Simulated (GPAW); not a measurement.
# Collinear magnetic orders of SrCo2As2 with GPAW

Does SrCo2As2 prefer parallel or opposed moments, or none?

Calculated with GPAW 26.7.0; PBE; plane waves with GPAW's PAW setups, scalar-relativistic.

## 1. Starting point

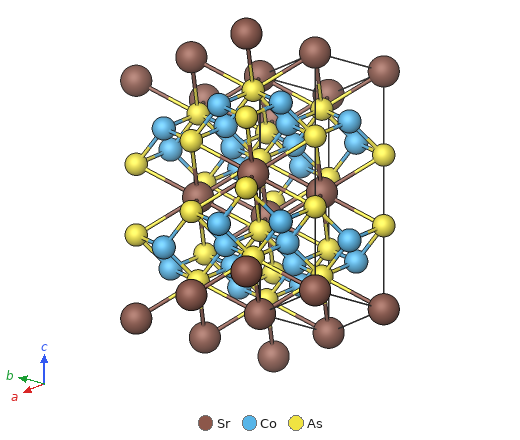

The cell as given, from a free direction (strontium brown, cobalt blue, arsenic yellow). 2×2×1 cells are drawn. This picture shows the conventional cell, with its axes. Some periodic images of atoms are drawn too.

The cell comes from a database of computed structures and need not be the stable phase.

## 2. Start 1: ferro ++

Parallel moments need no larger cell; this start tests for a ferromagnetic state only.

order1.py reads:

```python
import json
import numpy as np
from ase import Atoms
from ase.parallel import paropen, parprint
from gpaw import GPAW

atoms = Atoms(['Sr', 'Co', 'Co', 'As', 'As'],
    cell=[[-1.9907573, 1.9907573, 5.72436318],
         [1.9907573, -1.9907573, 5.72436318],
         [1.9907573, 1.9907573, -5.72436318]],
    scaled_positions=[[0.0, 0.0, 0.0],
         [0.75, 0.25, 0.5],
         [0.25, 0.75, 0.5],
         [0.35135471, 0.35135471, 0.0],
         [0.64864529, 0.64864529, 0.0]],
    pbc=True,
    magmoms=[0.0, 2.0, 2.0, 0.0, 0.0])
atoms.calc = GPAW(mode={'name': 'pw', 'ecut': 550},
    xc='PBE',
    kpts={'size': (12, 12, 12), 'gamma': True},
    occupations={'name': 'fermi-dirac', 'width': 0.1},
    convergence={'density': 1e-05, 'energy': 1e-05},
    maxiter=200,
    txt='order1.txt')
e = atoms.get_potential_energy(force_consistent=True)
res = {'free_energy': e, 'energy_sigma0': atoms.get_potential_energy(), 'fermi_energy': atoms.calc.get_fermi_level()}
res['moments'] = atoms.get_magnetic_moments().tolist()
res['total'] = atoms.get_magnetic_moment()
parprint('site moments (muB):', np.round(res['moments'], 3))
parprint(f"total moment: {res['total']:.3f} muB")
parprint(f'free energy: {e:.6f} eV')
atoms.calc.write('order1.gpw')
with paropen('results.json', 'w') as f:
    json.dump(res, f)
```

Run with:

```console
> OMP_NUM_THREADS=1 mpirun -n 4 gpaw python order1.py > order1.log
```

Numbers of over 12 decimals in the logs are rounded to 6 here.

Log:

```text
UserWarning: The angles between your unit-cell vectors are 143.6, 143.6 and 52.4 degrees.  Results may be wrong!  Please Niggli-reduce your unit-cell so that the angles are closer to 90 degrees:

  from ase.build import niggli_reduce
  niggli_reduce(atoms)

UserWarning: The angles between your unit-cell vectors are 143.6, 143.6 and 52.4 degrees.  Results may be wrong!  Please Niggli-reduce your unit-cell so that the angles are closer to 90 degrees:

  from ase.build import niggli_reduce
  niggli_reduce(atoms)

UserWarning: The angles between your unit-cell vectors are 143.6, 143.6 and 52.4 degrees.  Results may be wrong!  Please Niggli-reduce your unit-cell so that the angles are closer to 90 degrees:

  from ase.build import niggli_reduce
  niggli_reduce(atoms)

UserWarning: The angles between your unit-cell vectors are 143.6, 143.6 and 52.4 degrees.  Results may be wrong!  Please Niggli-reduce your unit-cell so that the angles are closer to 90 degrees:

  from ase.build import niggli_reduce
  niggli_reduce(atoms)

site moments (muB): [0.006 0.523 0.523 0.002 0.002]
total moment: 1.073 muB
free energy: -30.494279 eV

--- order1.txt ---
Input parameters:
  mode=PW(ecut=550),
  convergence={'density': 1e-05, 'energy': 1e-05},
  kpts=MonkhorstPack(size=(12, 12, 12), gamma=True),
  maxiter=200,
  occupations=Occupations(name='fermi-dirac', width=0.1),
  xc=XC(name='PBE')

Diagonalizing LCAO Hamiltonian
Converting LCAO to pw mode

       As

       AsCo

            Co

       Sr

Atoms  # Å, Bohr magnetons
|   | symbol |         x |         y |        z |    initial magnetic moments |
|---|--------|-----------|-----------|----------|-----------------------------|
| 0 |     Sr |  0.000000 |  0.000000 | 0.000000 | ( 0.0000,  0.0000,  0.0000) |
| 1 |     Co |  0.000000 |  1.990757 | 2.862182 | ( 0.0000,  0.0000,  2.0000) |
| 2 |     Co |  1.990757 |  0.000000 | 2.862182 | ( 0.0000,  0.0000,  2.0000) |
| 3 |     As |  0.000000 | -0.000000 | 4.022564 | ( 0.0000,  0.0000,  0.0000) |
| 4 |     As | -0.000000 |  0.000000 | 7.426162 | ( 0.0000,  0.0000,  0.0000) |

Unit cell  # Å
| periodic |         x |         y |         z |  lengths |     angles |
|----------|-----------|-----------|-----------|----------|------------|
|      yes | -1.990757 |  1.990757 |  5.724363 | 6.379229 | 143.632119 |
|      yes |  1.990757 | -1.990757 |  5.724363 | 6.379229 | 143.632119 |
|      yes |  1.990757 |  1.990757 | -5.724363 | 6.379229 |  52.377759 |

Number of symmetries: 16

BZ-sampling:
  Number of BZ points: 1728
  Number of IBZ points: 163

  Monkhorst-Pack size: [12, 12, 12]
  Monkhorst-Pack shift: [0.041667, 0.041667, 0.041667]

K-points  # in reciprocal-cell coordinates
|     |                                coordinates |     weight |
|-----|--------------------------------------------|------------|
|   0 | ( -0.00000000,  -0.00000000,  -0.00000000) | 0.00057870 |
|   1 | (  0.08333333,  -0.08333333,  -0.00000000) | 0.00231481 |
|   2 | (  0.08333333,  -0.08333333,   0.08333333) | 0.00231481 |
|   3 | (  0.08333333,  -0.00000000,  -0.00000000) | 0.00462963 |
|   4 | (  0.08333333,   0.08333333,  -0.08333333) | 0.00115741 |
|   5 | (  0.16666667,  -0.16666667,  -0.00000000) | 0.00231481 |
|   6 | (  0.16666667,  -0.16666667,   0.08333333) | 0.00462963 |
|   7 | (  0.16666667,  -0.16666667,   0.16666667) | 0.00231481 |
|   8 | (  0.16666667,  -0.08333333,  -0.00000000) | 0.00925926 |
|   9 | (  0.16666667,  -0.08333333,   0.08333333) | 0.00462963 |
| ... |                                            |            |
| 162 | (  0.50000000,   0.50000000,   0.50000000) | 0.00057870 |

Plane wave coefficients: 2676
Cutoff: 550.0 eV

Spin-components: 2 (collinear spins)
Bands:           30
Projectors:      27
Spin-degeneracy: 1
Datatype:        complex128

Parallelization:
  kpt:    4
  domain: 1
  band:   1

Density:
  Valence electrons: 38.0
  Components: 2
  Grid points: [35 35 35]
  Charge: 0.0  # |e|

Potential:
  Grid points: [35 35 35]

species:
  Sr:
    name:    Strontium
    Z:       38.0
    valence: 10
    core:    28
    charge:  0.0  # [|e|]
    compensation charges:
      type: gauss
      rc: 0.40  # [Å]
      lmax: 2
    cutoffs:
      filter: 2.39  # [Å]
      core: 1.85  # [Å]
    projectors
    | kind |    occ | energy [eV] | rcut [Å] |
    |------|--------|-------------|----------|
    |   4s |  2.000 |     -40.883 |    1.291 |
    |   5s |  2.000 |      -3.525 |    1.291 |
    |   4p |  6.000 |     -22.826 |    1.291 |
    |    p |        |       4.386 |    1.291 |
    |    d |        |       0.000 |    1.254 |

    Using partial waves for Sr as LCAO basis

  Co:
    name:    Cobalt
    Z:       27.0
    valence: 9
    core:    18
    charge:  0.0  # [|e|]
    compensation charges:
      type: gauss
      rc: 0.32  # [Å]
      lmax: 2
    cutoffs:
      filter: 1.87  # [Å]
      core: 2.55  # [Å]
    projectors
    | kind |    occ | energy [eV] | rcut [Å] |
    |------|--------|-------------|----------|
    |   4s |  2.000 |      -5.469 |    1.005 |
    |   4p |  0.000 |      -1.277 |    1.058 |
    |   3d |  7.000 |      -8.205 |    1.005 |
    |    s |        |      21.742 |    1.005 |
    |    p |        |      25.934 |    1.058 |
    |    d |        |      19.007 |    1.005 |

    Using partial waves for Co as LCAO basis

  As:
    name:    Arsenic
    Z:       33.0
    valence: 5
    core:    28
    charge:  0.0  # [|e|]
    compensation charges:
      type: gauss
      rc: 0.33  # [Å]
      lmax: 2
    cutoffs:
      filter: 1.87  # [Å]
      core: 2.96  # [Å]
    projectors
    | kind |    occ | energy [eV] | rcut [Å] |
    |------|--------|-------------|----------|
    |   4s |  2.000 |     -14.487 |    1.058 |
    |   4p |  3.000 |      -5.196 |    1.058 |
    |    s |        |      12.725 |    1.058 |
    |    p |        |      22.016 |    1.058 |
    |    d |        |       0.000 |    1.058 |

    Using partial waves for As as LCAO basis

Reference energy: -285308.137020  # eV

eigensolver:
  PPCG
  Converge bands: occupied
  niter=2

density mixing:
  MSR1-Mixer
  Pratt-step length: 0.05
  Maximum mixing coefficient: 0.75
  Old densities: 10
  SVD Regularization: 0.005
  Good broyden scale: 1.0
  Trust region scale: 1.0
  Backstep threshold: 4.0
  History deletion threshold: 6.0
  Fourier metric: weight=20.0, sigma=0.015

occupation numbers:
  Fermi-Dirac:
    width: 0.1000  # eV

poisson solver:
  ecut: 4400.0  # eV

xc functional:
  name: PBE with 2 nearest neighbor stencil

convergence criteria:
- Maximum integral of absolute [dens]ity change: 1e-05 electrons / valence electron
- Maximum [total energy] change in last 3 cyles: 1e-05 eV / valence electron
- Maximum integral of absolute [eigenst]ate change: 4e-08 eV^2 / valence electron
maximum number of iterations: 200

SCF iterations
|iter     |      energy | eigst |  dens |  magmom |
|---------|-------------|-------|-------|---------|
|iter:   1|  -31.568586 | +0.39 |       |  +4.0112|
|iter:   2|  -30.540582 | -1.32 | -0.79 |  +3.8916|
|iter:   3|  -30.103069 | -1.63 | -0.93 |  +3.5066|
|iter:   4|  -30.260633 | -2.30 | -1.15 |  +2.7513|
|iter:   5|  -30.387824 | -2.44 | -1.36 |  +1.9402|
|iter:   6|  -30.436060 | -2.60 | -1.76 |  +1.1932|
|iter:   7|  -30.440196 | -3.42 | -1.93 |  +1.1306|
|iter:   8|  -30.440269 | -3.59 | -2.23 |  +1.0453|
|iter:   9|  -30.440375c| -4.98 | -2.76 |  +1.0679|
|iter:  10|  -30.440306c| -5.73 | -3.20 |  +1.0761|
|iter:  11|  -30.440208c| -6.23 | -3.71 |  +1.0740|
|iter:  12|  -30.440145c| -6.77 | -4.12 |  +1.0730|
|iter:  13|  -30.440145c| -7.91c| -4.74 |  +1.0727|
|iter:  14|  -30.440143c| -8.30c| -5.17c|  +1.0726|

Converged in 14 steps
Energy contributions relative to reference atoms: (reference = -285308.137020)

Energy contributions:
  Kinetic:          58.356859
  Coulomb:         -47.947323
  Zero:             -0.276443
  External:          0.000000
  Xc:              -40.519100
  Entropy:          -0.108272
  Spinorbit:         0.000000
  ----------------------------
  Free energy:     -30.494279
  Extrapolated:    -30.440143

dipole moment: (-20.966872, -20.966872, 15.350687)  # |e|*Ang

Total magnetic moment: (0.000000, 0.000000, 1.072615)

Local magnetic moments
|        x |        y |        z |
|----------|----------|----------|
| 0.000000 | 0.000000 | 0.005595 |  # Sr   0
| 0.000000 | 0.000000 | 0.522556 |  # Co   1
| 0.000000 | 0.000000 | 0.522556 |  # Co   2
| 0.000000 | 0.000000 | 0.001789 |  # As   3
| 0.000000 | 0.000000 | 0.001789 |  # As   4

Fermi level: 8.420
Eigenvalues  # (at kpt = [-0.000, -0.000, -0.000])
| band index |      eig [eV] | occ [0-1] |      eig [eV] | occ [0-1] |
|------------|---------------|-----------|---------------|-----------|
|          0 |       -27.071 |     1.000 |       -27.066 |     1.000 |
|        ... |               |           |               |           |
|         11 |         5.151 |     1.000 |         5.217 |     1.000 |
|         12 |         5.203 |     1.000 |         5.994 |     1.000 |
|         13 |         6.903 |     1.000 |         7.391 |     1.000 |
|         14 |         7.109 |     1.000 |         7.535 |     1.000 |
|         15 |         7.295 |     1.000 |         7.606 |     1.000 |
|         16 |         7.541 |     1.000 |         7.864 |     0.996 |
|         17 |         7.541 |     1.000 |         7.864 |     0.996 |
|         18 |         7.579 |     1.000 |         8.614 |     0.125 |
|         19 |         9.187 |     0.000 |         9.231 |     0.000 |
|         20 |        10.384 |     0.000 |        10.593 |     0.000 |
|         21 |        10.384 |     0.000 |        10.593 |     0.000 |
|         22 |        11.035 |     0.000 |        11.072 |     0.000 |
|         23 |        11.762 |     0.000 |        11.921 |     0.000 |
|         24 |        12.296 |     0.000 |        12.486 |     0.000 |
|         25 |        12.756 |     0.000 |        12.774 |     0.000 |
|        ... |               |           |               |           |
|         29 |        14.025 |     0.000 |        14.047 |     0.000 |

No gap
No difference between direct/indirect transitions
```

Wall time 4.2 min (4 MPI ranks of Arm Neoverse V2, shared host); peak memory 1.5 GiB.

The program warns that the cell vectors are strongly skewed. A reduced cell would be the safer input.

Spin moment in the augmentation sphere by atom:

| atom | spin moment in the augmentation sphere (μB) |
| --- | --- |
| Sr1 | 0.006 |
| Co2 | 0.523 |
| Co3 | 0.523 |
| As4 | 0.002 |
| As5 | 0.002 |

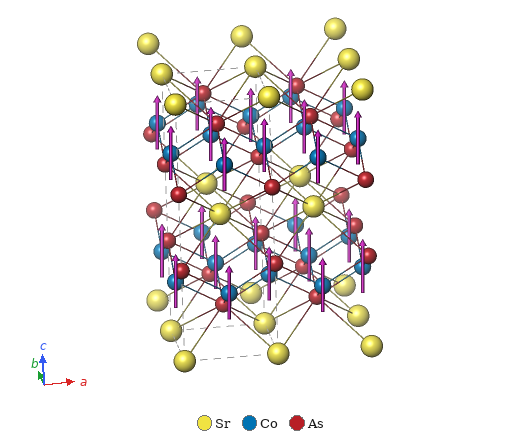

Spin moment in the augmentation sphere as arrows, the longest 0.523 μB. Up and down stand for the sign. Arrows give size and sign along the axis of quantisation, drawn up and down the page. 2×2×1 conventional cells are drawn. Some periodic images of atoms are drawn too.

Numbers from this step:

```
magnetization : 1.073 μB
final state   : ferromagnetic
```

After 14 cycles the largest moment stands at 0.523 μB.

(Part 1 of 2 ends here.)

[Logs and program files are shortened in this print: banners, set-up blocks, solver, clock and traceback lines can be left out without a mark of their own.]

[Logs are printed without paths, hosts, clocks, repeated set-up lines and the standing remarks that a program may print on its own settings, such as how far it seeks lower states.]

[Hosts, paths, dates, database ids (printed as entryN), source tags and the programs' standing remarks are cut or masked in the printed files.]

[Where a cell is said to come from a database of computed structures, the database is the Materials Project.]
